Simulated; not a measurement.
**NiSi: geometry relaxation**

- system: NiSi (Pmmn, 4 atoms in the cell)
- method: DFT PBEsol, scalar-relativistic, plane waves, PAW, no spin polarisation

The structure derives from a Materials Project entry.

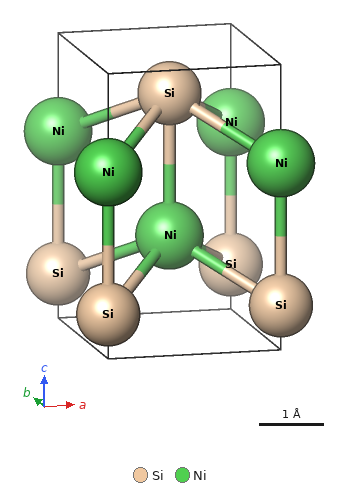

*The structure as given in the input (ball-and-stick view of the cell of the calculation, seen slightly off an axis).*

Near neighbours in the crystal (not all of them lie inside the picture): Si has 6 Ni at 2.29 to 2.31 Å; Ni has 6 Si at 2.29 to 2.31 Å.

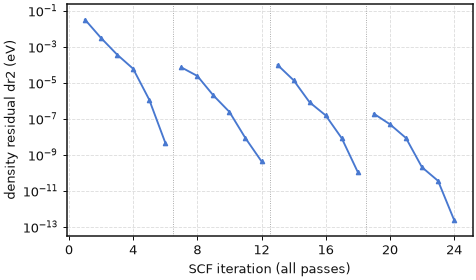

*Convergence of the self-consistent field: density residual dr2 against the SCF iteration. The dotted lines part the SCF passes of the relaxation: geometry steps, rejected trials and re-solves on a re-selected basis.*

The passes take 6, 6, 6 and 6 iterations.

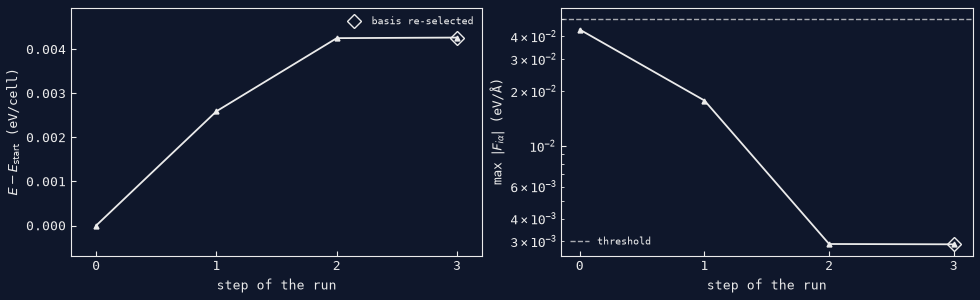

*Progress of the relaxation, step by step (the first geometry is step 0 here and step 1 in the log).*

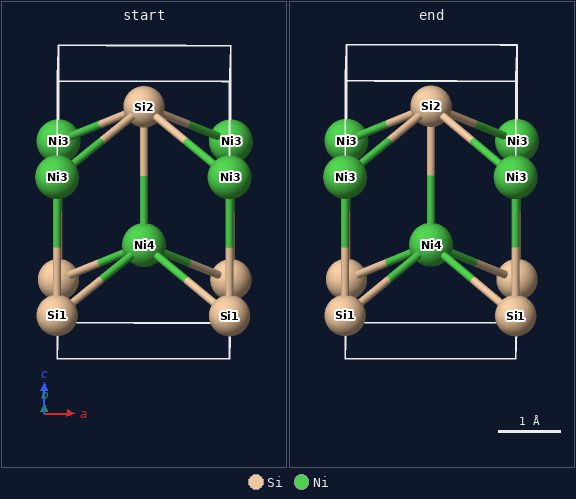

*Before (left) and after (right) the relaxation, at one scale (ball-and-stick view of the cell of the calculation, seen at an oblique angle).*

After 2 geometry steps the energy has risen by 4.3 meV per cell of the calculation. With the target pressure of 17.7 GPa, the enthalpy E + pV changes by −3.0 meV per cell of the calculation. The largest force component goes from 0.044 to 0.0029 eV/Å. Pressure: 17.69 GPa at the start and 17.68 GPa at the end. No atom moves by more than 0.005 Å relative to the cell. The drawn cell changes as follows: a 2.812 → 2.782 Å (−1.1 %), b 3.222 → 3.248 Å (+0.8 %), c 4.602 → 4.608 Å (+0.1 %); the volume changes by −0.2 %. The space group stays Pmmn (No. 59). A last SCF at the same geometry on a re-selected plane-wave basis shifts the energy by +0.0 meV per cell of the calculation.

These pictures come from the run below.

**Input file**
```yaml
crystal:
  lattice:
    - [2.8123659849, 0.0, 0.0]
    - [0.0, 3.2216354082, 0.0]
    - [0.0, 0.0, 4.6021113964]
  atoms:
    - { symbol: Si, position: [0.0, 0.0, 0.1561079234] }
    - { symbol: Si, position: [0.5, 0.5, 0.8438920766] }
    - { symbol: Ni, position: [0.0, 0.0, 0.6545715113] }
    - { symbol: Ni, position: [0.5, 0.5, 0.3454284887] }
basis:
  ecutwfc: 420
kpoints:
  mp_grid: { grid: [8, 6, 4] }
hamiltonian:
  xc: pbesol
scf:
  occupations: { method: gaussian, width: 0.1 }
output:
  forces: true
  stress: true
  eigenvalues: true
relax:
  adjacent_minimum: "off"
  f_tol: 0.05
  max_steps: 60
  cell: { stress_tol: 0.3, p_target: 17.7 }
```

Launched with:
```bash
dft run input.yaml --threads 2 --pin off --max-ram 5120MiB --backend cpu --events-out ev --progress --plain --runs-dir out
```

**What the program printed**
```
Engine: dft, aarch64-unknown-linux-gnu
Pseudopotentials: kind: paw
Pseudopotential: Si, paw, valence charge 4, recommended cutoff 420 eV (normal), Si.paw
Pseudopotential: Ni, paw, valence charge 18, recommended cutoff 420 eV (normal), Ni.paw
Functional definition: PBEsol
  exchange = pbesol_x
  correlation = pbesol_c
Crystal: 4 atoms, lattice volume = 41.697 Å³
Basis set: ecut = 420 eV, 809 PW (Γ), exchange–correlation on 40×48×64 points (8 copies of the dense FFT grid, shifted against one another)
Bands: 27, of which v1, the nominal top of the filled ones, is band 22 counted from 1 (21 counted from 0)
Symmetry: 8 space group operations
Space group: Pmmn (ITA 59), of the structure as read, at distance tolerance 3.5e-5 Å
k-points: 60 of 192
Non-local potential: Si, projectors of the file, l = 0: 2, l = 1: 2, l = 2: 2
Non-local potential: Ni, projectors of the file, l = 0: 3, l = 1: 2, l = 2: 3, l = 3: 1
PAW form: soft (Blöchl's): semilocal exchange-correlation on the pseudo side does not see the compensation charge
PAW frozen core: Si, regenerated for the run's functional, and the local potential with it (the file was generated under x = pbe(κ = 0.804, μ = 0.2195149727645171), c = pbe(β = 0.06672455060314922))
PAW frozen core: Ni, regenerated for the run's functional, and the local potential with it (the file was generated under x = pbe(κ = 0.804, μ = 0.2195149727645171), c = pbe(β = 0.06672455060314922))
PAW one-centre angular grid: Si, 110 points (default); XC on 64 Gauss nodes
PAW one-centre angular grid: Ni, 590 points (default); XC on 64 Gauss nodes
Initial density: superposition of atomic densities (neutral atoms: chi_scale 0, normalization atom), corrected by the library's trained network
Initial wavefunctions: pseudopotential atomic-orbital guess
Functional: x = pbesol(κ = 0.804, μ = 0.12345679012345678), c = pbesol(β = 0.046)
SCF iter   1: F=—  HF=-12854.971705 eV  |F-HF|=—  |Δ(HF+E_count)|=         —  Δρ=1.28e-2  dr2=3.25e-2  ethr=1.77e-3  ⟨swp⟩=5.3  Hψ=6775  notcnv=0
preconditioner: auto → none  [insulator: Δε(μ)=0.135 eV  Ē_g=8.200 eV  σ=0.100 eV  W_gap=0.56  n_scr=16 (ndim 8)  ℏωp=30.4 eV  f_vac=0.000  D(μ)=0.46/eV (n_scr^D=2)  ε∞_Penn≈14.8]
SCF iter   2: F=—  HF=-12854.964775 eV  |F-HF|=—  |Δ(HF+E_count)|=   6.93e-3  Δρ=2.41e-3  dr2=3.10e-3  ethr=7.40e-5  ⟨swp⟩=2.1  Hψ=3188  notcnv=0  defer=43
SCF iter   3: F=—  HF=-12854.963890 eV  |F-HF|=—  |Δ(HF+E_count)|=   8.85e-4  Δρ=1.48e-3  dr2=3.71e-4  ethr=7.04e-6  ⟨swp⟩=2.0  Hψ=2476  notcnv=0  defer=43
SCF iter   4: F=—  HF=-12854.963889 eV  |F-HF|=—  |Δ(HF+E_count)|=   1.19e-6  Δρ=6.06e-4  dr2=6.06e-5  ethr=8.43e-7  ⟨swp⟩=2.1  Hψ=2573  notcnv=0  defer=43
SCF iter   5: F=—  HF=-12854.963888 eV  |F-HF|=—  |Δ(HF+E_count)|=   8.99e-7  Δρ=8.19e-5  dr2=1.18e-6  ethr=1.38e-7  ⟨swp⟩=2.2  Hψ=2287  notcnv=0  defer=43
SCF iter   6: F=-12854.963888 eV  HF=-12854.963888 eV  |F-HF|=4.69e-10  |Δ(HF+E_count)|=   1.10e-7  Δρ=5.60e-6  dr2=4.84e-9  ethr=2.27e-10  ⟨swp⟩=8.2  Hψ=8406  notcnv=0
SCF 1 converged in 6 iterations: F = -12854.963888 eV  dr2 = 4.84e-9
  greatest PAW one-centre occupation: 1.001 electrons in one spin orbital (limit 2), on the Ni atom at site 3 (counted from 0), in its partial waves of l = 1
relax step   1: F+E_penalty+E_count = -12854.96388838 eV  Δ(F+E_penalty+E_count) = +0.000e0 eV  max|allowed force component| = 4.360e-2 eV/Å  Δτ_max = 0.0000 Å  P = +17.687 GPa  Ω = 41.697 Å³  (6 SCF iters, dr2 threshold 1.00e-7 eV, accepted)
Crystal: 4 atoms, lattice volume = 41.654 Å³
Basis set: ecut = 420 eV, 805 PW (Γ), exchange–correlation on 40×48×64 points (8 copies of the dense FFT grid, shifted against one another)
Initial density: handed on by an earlier stage of this run
Initial wavefunctions: those handed on with the density
iter 1 solved again at ethr=1.14e-7 eV; its pass at ethr=3.10e-3 eV (dr2=5.00e-5 eV) is discarded
SCF iter   1: F=—  HF=-12854.961330 eV  |F-HF|=—  |Δ(HF+E_count)|=         —  Δρ=6.87e-4  dr2=7.23e-5  ethr=1.14e-7  ⟨swp⟩=3.0  Hψ=9202  notcnv=0
preconditioner: auto → Kerker (q_TF=auto, 2.753 Å⁻¹)  [metal: Δε(μ)=0.106 eV  Ē_g=8.204 eV  σ=0.100 eV  W_gap=0.47  n_scr=16 (ndim 8)  ℏωp=30.4 eV  f_vac=0.000  D(μ)=0.47/eV (n_scr^D=2)]
SCF iter   2: F=—  HF=-12854.961302 eV  |F-HF|=—  |Δ(HF+E_count)|=   2.71e-5  Δρ=3.48e-4  dr2=2.41e-5  ethr=1.14e-7  ⟨swp⟩=1.0  Hψ=1620  notcnv=0
SCF iter   3: F=—  HF=-12854.961296 eV  |F-HF|=—  |Δ(HF+E_count)|=   6.77e-6  Δρ=6.93e-5  dr2=2.00e-6  ethr=5.48e-8  ⟨swp⟩=2.3  Hψ=2346  notcnv=0
iter 4 did not close the SCF: its close was put off for the readings that it lacked (scf_convergence_deferred on its scf_iter line)
SCF iter   4: F=-12854.961295 eV  HF=-12854.961295 eV  |F-HF|=2.18e-7  |Δ(HF+E_count)|=   3.77e-7  Δρ=3.11e-5  dr2=2.43e-7  ethr=4.55e-9  ⟨swp⟩=2.4  Hψ=2401  notcnv=0
iter 5 did not close the SCF: its close was put off for the readings that it lacked (scf_convergence_deferred on its scf_iter line)
SCF iter   5: F=-12854.961295 eV  HF=-12854.961295 eV  |F-HF|=5.62e-9  |Δ(HF+E_count)|=   6.65e-8  Δρ=4.54e-6  dr2=8.44e-9  ethr=5.53e-10  ⟨swp⟩=2.0  Hψ=2336  notcnv=0
SCF iter   6: F=-12854.961295 eV  HF=-12854.961295 eV  |F-HF|=1.76e-10  |Δ(HF+E_count)|=   2.51e-9  Δρ=1.18e-6  dr2=4.36e-10  ethr=1.92e-11  ⟨swp⟩=1.6  Hψ=5001  notcnv=0
SCF 2 converged in 6 iterations: F = -12854.961295 eV  dr2 = 4.36e-10
relax step   2: F+E_penalty+E_count = -12854.96129525 eV  Δ(F+E_penalty+E_count) = +2.593e-3 eV  max|allowed force component| = 1.779e-2 eV/Å  Δτ_max = 0.0011 Å  P = +17.759 GPa  Ω = 41.654 Å³  energy of the carried Pulay correction = +1.109e-5 eV  (6 SCF iters, dr2 threshold 4.00e-7 eV, accepted)
Crystal: 4 atoms, lattice volume = 41.631 Å³
Basis set: ecut = 420 eV, 813 PW (Γ), exchange–correlation on 40×48×64 points (8 copies of the dense FFT grid, shifted against one another)
iter 1 solved again at ethr=1.65e-7 eV; its pass at ethr=3.10e-3 eV (dr2=7.28e-5 eV) is discarded
SCF iter   1: F=—  HF=-12854.959680 eV  |F-HF|=—  |Δ(HF+E_count)|=         —  Δρ=8.16e-4  dr2=9.81e-5  ethr=1.65e-7  ⟨swp⟩=3.0  Hψ=9311  notcnv=0
preconditioner: auto → none  [insulator: Δε(μ)=0.142 eV  Ē_g=8.207 eV  σ=0.100 eV  W_gap=0.65  n_scr=16 (ndim 8)  ℏωp=30.5 eV  f_vac=0.000  D(μ)=0.55/eV (n_scr^D=2)  ε∞_Penn≈14.8]
SCF iter   2: F=—  HF=-12854.959639 eV  |F-HF|=—  |Δ(HF+E_count)|=   4.14e-5  Δρ=3.35e-4  dr2=1.39e-5  ethr=1.65e-7  ⟨swp⟩=1.9  Hψ=2233  notcnv=0
SCF iter   3: F=—  HF=-12854.959636 eV  |F-HF|=—  |Δ(HF+E_count)|=   3.21e-6  Δρ=4.26e-5  dr2=8.21e-7  ethr=3.15e-8  ⟨swp⟩=2.4  Hψ=2381  notcnv=0
iter 4 did not close the SCF: its close was put off for the readings that it lacked (scf_convergence_deferred on its scf_iter line)
SCF iter   4: F=-12854.959635 eV  HF=-12854.959636 eV  |F-HF|=1.21e-7  |Δ(HF+E_count)|=   1.69e-7  Δρ=2.15e-5  dr2=1.55e-7  ethr=1.87e-9  ⟨swp⟩=2.0  Hψ=2397  notcnv=0
iter 5 did not close the SCF: its close was put off for the readings that it lacked (scf_convergence_deferred on its scf_iter line)
SCF iter   5: F=-12854.959636 eV  HF=-12854.959636 eV  |F-HF|=5.90e-9  |Δ(HF+E_count)|=   3.53e-8  Δρ=4.20e-6  dr2=8.36e-9  ethr=3.53e-10  ⟨swp⟩=2.0  Hψ=2344  notcnv=0
SCF iter   6: F=-12854.959636 eV  HF=-12854.959636 eV  |F-HF|=1.64e-11  |Δ(HF+E_count)|=   1.35e-9  Δρ=7.39e-7  dr2=1.10e-10  ethr=1.90e-11  ⟨swp⟩=1.9  Hψ=4994  notcnv=0
SCF 3 converged in 6 iterations: F = -12854.959636 eV  dr2 = 1.10e-10
relax step   3: F+E_penalty+E_count = -12854.95963551 eV  Δ(F+E_penalty+E_count) = +1.660e-3 eV  max|allowed force component| = 2.901e-3 eV/Å  Δτ_max = 0.0005 Å  P = +17.676 GPa  Ω = 41.631 Å³  energy of the carried Pulay correction = +1.258e-5 eV  (6 SCF iters, dr2 threshold 4.00e-7 eV, accepted)
Initial wavefunctions: pseudopotential atomic-orbital guess (no wavefunctions were taken with the density)
iter 1 solved again at ethr=3.75e-7 eV; its pass at ethr=3.10e-3 eV (dr2=1.65e-4 eV) is discarded
SCF iter   1: F=—  HF=-12854.959634 eV  |F-HF|=—  |Δ(HF+E_count)|=         —  Δρ=1.47e-4  dr2=1.92e-7  ethr=3.75e-7  ⟨swp⟩=2.9  Hψ=10586  notcnv=0
eigensolver tolerance schedule: the retry pair's looser diagonalisation over-reported the residual by 857.12 of it (diagonalisation noise at 0.12 of the residual, at the tolerance the schedule requests for it); recorded, not acted on — ethr = c·dr2/N_el stays at c = 1.0e-1
preconditioner: auto → none  [insulator: Δε(μ)=0.143 eV  Ē_g=8.206 eV  σ=0.100 eV  W_gap=0.65  n_scr=16 (ndim 8)  ℏωp=30.5 eV  f_vac=0.000  D(μ)=0.55/eV (n_scr^D=2)  ε∞_Penn≈14.8]
SCF iter   2: F=—  HF=-12854.959623 eV  |F-HF|=—  |Δ(HF+E_count)|=   1.14e-5  Δρ=7.37e-5  dr2=5.00e-8  ethr=4.37e-10  ⟨swp⟩=2.1  Hψ=2901  notcnv=0
SCF iter   3: F=—  HF=-12854.959623 eV  |F-HF|=—  |Δ(HF+E_count)|=   4.68e-8  Δρ=6.29e-6  dr2=8.63e-9  ethr=1.14e-10  ⟨swp⟩=2.3  Hψ=2347  notcnv=0
iter 4 did not close the SCF: its close was put off for the readings that it lacked (scf_convergence_deferred on its scf_iter line)
SCF iter   4: F=-12854.959623 eV  HF=-12854.959623 eV  |F-HF|=1.64e-10  |Δ(HF+E_count)|=   2.17e-9  Δρ=6.37e-7  dr2=2.04e-10  ethr=1.96e-11  ⟨swp⟩=2.0  Hψ=2353  notcnv=0
iter 5 did not close the SCF: its close was put off for the readings that it lacked (scf_convergence_deferred on its scf_iter line)
SCF iter   5: F=-12854.959623 eV  HF=-12854.959623 eV  |F-HF|=2.36e-11  |Δ(HF+E_count)|=  3.09e-11  Δρ=3.93e-7  dr2=3.60e-11  ethr=1.00e-12  ⟨swp⟩=1.4  Hψ=1852  notcnv=0
SCF iter   6: F=-12854.959623 eV  HF=-12854.959623 eV  |F-HF|=1.82e-12  |Δ(HF+E_count)|=  1.82e-12  Δρ=4.79e-8  dr2=2.42e-13  ethr=1.00e-12  ⟨swp⟩=2.0  Hψ=4772  notcnv=0
SCF 4 converged in 6 iterations: F = -12854.959623 eV  dr2 = 2.42e-13
relax step   4: F+E_penalty+E_count = -12854.95962294 eV  Δ(F+E_penalty+E_count) = +1.257e-5 eV  max|allowed force component| = 2.890e-3 eV/Å  Δτ_max = 0.0000 Å  P = +17.677 GPa  Ω = 41.631 Å³  stress off target by 6.70e-2 GPa  SCF on the basis re-selected at this cell (its energy is not comparable with the rows above)  (6 SCF iters)
basis re-selected at this cell: Δ(F+E_penalty+E_count) = +1.257e-5 eV, ΔP = +0.001 GPa vs the last step (what re-selecting the basis moved, of the pressure what is left beyond the Pulay correction that the steps carried, after the strain that the cell walked since its last selection, with what the two solves' SCF thresholds leave and, on support functions, any second-order correction that the steps lacked; it is no measure of the basis error at this ecutwfc). This SCF's stress stands 6.70e-2 GPa from its target on what of the cell is left free (relax.cell.stress_tol is 3.00e-1 GPa) and its largest allowed force component is 2.89e-3 eV/Å (relax.f_tol is 5.00e-2 eV/Å): within both
SCF converged after 6 iterations
Free energy (F): -12854.959623 eV
Harris-Foulkes:  -12854.959623 eV  (|F-HF|=1.82e-12)
Internal energy: -12854.956878 eV  (E = F + TS)
E sigma→0 (E₀):  -12854.958250 eV
Entropy (-TS):   -0.002745 eV (-0.686 meV/atom)
Fermi energy:    17.931053 eV
--- Per-component energies (eV) ---
  E_band       = -530.637094
  E_kinetic    = 668.000545
  E_local      = -8685.790258  (includes V_loc(G=0)·N_el)
  E_nonlocal   = 1322.948372
  E_hartree    = 3771.472258
  E_xc         = -288.035484
  E_vxc        = -325.132620  (∫ρ·V_xc dr)
  E_paw        = -4188.622853  (= ΣΔE_a)
  E_vpaw       = -1053.608575  (= ΣTr[D̂ρ^β])
  E_aug_tail   = 0.000965  (compensation charges beyond the density's cutoff)
  E_ewald      = -5455.388121
  E_core_change = 0.457699  (= ΣΔE_core)
  E_smearing   = -0.002745  (= −TS)
  E_closure    = -0.000000  (closes the sum)
  Σ components = -12854.959623   (vs F -12854.959623, Δ=0.00e0)
--- Forces (eV/Å), atoms counted from 1 ---
  atom   1  Si     0.00000000     0.00000000     0.00288991
  atom   2  Si    -0.00000000    -0.00000000    -0.00288991
  atom   3  Ni     0.00000000    -0.00000000     0.00010365
  atom   4  Ni    -0.00000000     0.00000000    -0.00010365
  max |Σ_I F_I| component: 4.07e-19 eV/Å
--- Stress (GPa, compression-positive) ---
       17.633035      -0.000000       0.000000
       -0.000000      17.651676       0.000000
        0.000000       0.000000      17.746438
  P = ⅓ Tr σ = 17.6770 GPa (176.770 kbar)
--- Band table (eV; the first three rows and the last of 60) ---
  k-point 0: bands = ["-86.0167", "-86.0015", "-46.7031", "-46.6619", "-46.6097", "-46.5505", "-46.4548", "-46.4153", "2.9337", "8.9868", "10.5395", "13.0397", "13.5338", "14.6908", "14.7819", "14.8000", "14.8012", "14.8266", "15.4602", "15.7564", "15.7890", "16.0749", "20.1758", "20.3549", "23.1702", "24.5304", "25.4209"]
  k-point 1: bands = ["-86.0167", "-86.0015", "-46.7029", "-46.6625", "-46.6096", "-46.5505", "-46.4547", "-46.4153", "3.2657", "7.4604", "11.3823", "13.1838", "13.4138", "14.5386", "14.6433", "14.8026", "14.8497", "14.9264", "15.2955", "15.7332", "16.9742", "17.0512", "20.2095", "20.7856", "21.3155", "24.1097", "24.4940"]
  k-point 2: bands = ["-86.0167", "-86.0014", "-46.7027", "-46.6630", "-46.6096", "-46.5506", "-46.4547", "-46.4154", "3.7568", "6.3006", "11.7647", "13.2940", "13.3361", "14.4073", "14.4338", "14.8243", "14.9064", "14.9895", "15.0517", "15.7090", "18.8859", "19.0577", "19.5513", "20.0937", "21.6276", "21.7739", "23.6170"]
  k-point 59: bands = ["-86.0065", "-86.0065", "-46.6794", "-46.6794", "-46.5906", "-46.5906", "-46.4613", "-46.4613", "10.2960", "10.2960", "10.4390", "10.4390", "12.5814", "12.5814", "13.7921", "13.7921", "14.7139", "14.7139", "15.4959", "15.4959", "16.4689", "16.4689", "17.4399", "17.4399", "19.3496", "19.3496", "25.9214"]
--- Relaxed structure (3 steps of the walk, 3 accepted, 1 SCFs on fresh bases) ---
  F+E_penalty+E_count = -12854.95962294 eV   max|allowed force component| = 2.890e-3 eV/Å   (the final SCF, on the basis selected at the relaxed cell)
  cell:  # Å, volume = 41.6314 Å³
    - [2.781716754184738, -5.1838418429202e-33, 1.511248491844227e-18]
    - [-5.938220175228823e-33, 3.248050216034269, 5.010023801322999e-33]
    - [2.472983226383292e-18, 7.156827111354016e-33, 4.607716009398615]
  atoms:
    - { symbol: Si, position: [3.143126665456212e-20, 2.989056333757048e-35, 0.15576190725863465] }
    - { symbol: Si, position: [0.5, 0.5, 0.8442380927413653] }
    - { symbol: Ni, position: [1.882425889058504e-20, 1.2096337350673054e-34, 0.6543642814260987] }
    - { symbol: Ni, position: [0.5, 0.5, 0.3456357185739012] }
```

**Trajectory as extended XYZ (Å, eV, eV/Å), 4 frames, from step=1 to step=4**
```
4
Lattice="2.8124 0.0000 0.0000 0.0000 3.2216 0.0000 0.0000 0.0000 4.6021" Properties=species:S:1:pos:R:3:forces:R:3 step=1 energy=-12854.96389 pressure_GPa=17.69
Si    0.0000    0.0000    0.7184    0.0000   0.0000  -0.0436
Si    1.4062    1.6108    3.8837    0.0000   0.0000   0.0436
Ni    0.0000    0.0000    3.0124    0.0000   0.0000  -0.0185
Ni    1.4062    1.6108    1.5897    0.0000   0.0000   0.0185
4
Lattice="2.7982 0.0000 0.0000 0.0000 3.2333 0.0000 0.0000 0.0000 4.6041" Properties=species:S:1:pos:R:3:forces:R:3 step=2 energy=-12854.96129 pressure_GPa=17.76
Si    0.0000    0.0000    0.7176    0.0000   0.0000  -0.0178
Si    1.3991    1.6166    3.8865    0.0000   0.0000   0.0178
Ni    0.0000    0.0000    3.0130    0.0000   0.0000  -0.0071
Ni    1.3991    1.6166    1.5911    0.0000   0.0000   0.0071
4
Lattice="2.7817 0.0000 0.0000 0.0000 3.2481 0.0000 0.0000 0.0000 4.6077" Properties=species:S:1:pos:R:3:forces:R:3 step=3 energy=-12854.95964 pressure_GPa=17.68
Si    0.0000    0.0000    0.7177    0.0000   0.0000   0.0029
Si    1.3909    1.6240    3.8900    0.0000   0.0000  -0.0029
Ni    0.0000    0.0000    3.0151    0.0000   0.0000   0.0001
Ni    1.3909    1.6240    1.5926    0.0000   0.0000  -0.0001
4
Lattice="2.7817 0.0000 0.0000 0.0000 3.2481 0.0000 0.0000 0.0000 4.6077" Properties=species:S:1:pos:R:3:forces:R:3 step=4 energy=-12854.95962 pressure_GPa=17.68
Si    0.0000    0.0000    0.7177    0.0000   0.0000   0.0029
Si    1.3909    1.6240    3.8900    0.0000   0.0000  -0.0029
Ni    0.0000    0.0000    3.0151    0.0000   0.0000   0.0001
Ni    1.3909    1.6240    1.5926    0.0000   0.0000  -0.0001
```

**Results in brief**

| quantity | value |
| --- | --- |
| outcome | converged |
| space group (tolerance 0.01 Å) | Pmmn (59) |
| electrons treated | 44 |
| free energy | −12854.9596 eV |
| Fermi energy | 17.931 eV |
| gap on the k-point mesh | none (metallic) |
| pressure | 17.68 GPa |
| final volume | 41.63 Å³ |
| largest force (length of the vector) at the end | 0.003 eV/Å |
| final cell | a = 2.782 Å, b = 3.248 Å, c = 4.608 Å, α = 90.00°, β = 90.00°, γ = 90.00° |
| hardware | 2 threads of Arm Neoverse V2, 24 GiB of memory available, shared host |
| wall time | 6.7 s (CPU time 13 s) |
| peak memory | 0.36 GiB |

The run has no spin polarisation, so a magnetic state may lie lower. The cell was relaxed to the target pressure of the input; what is minimised is then the enthalpy E + pV.
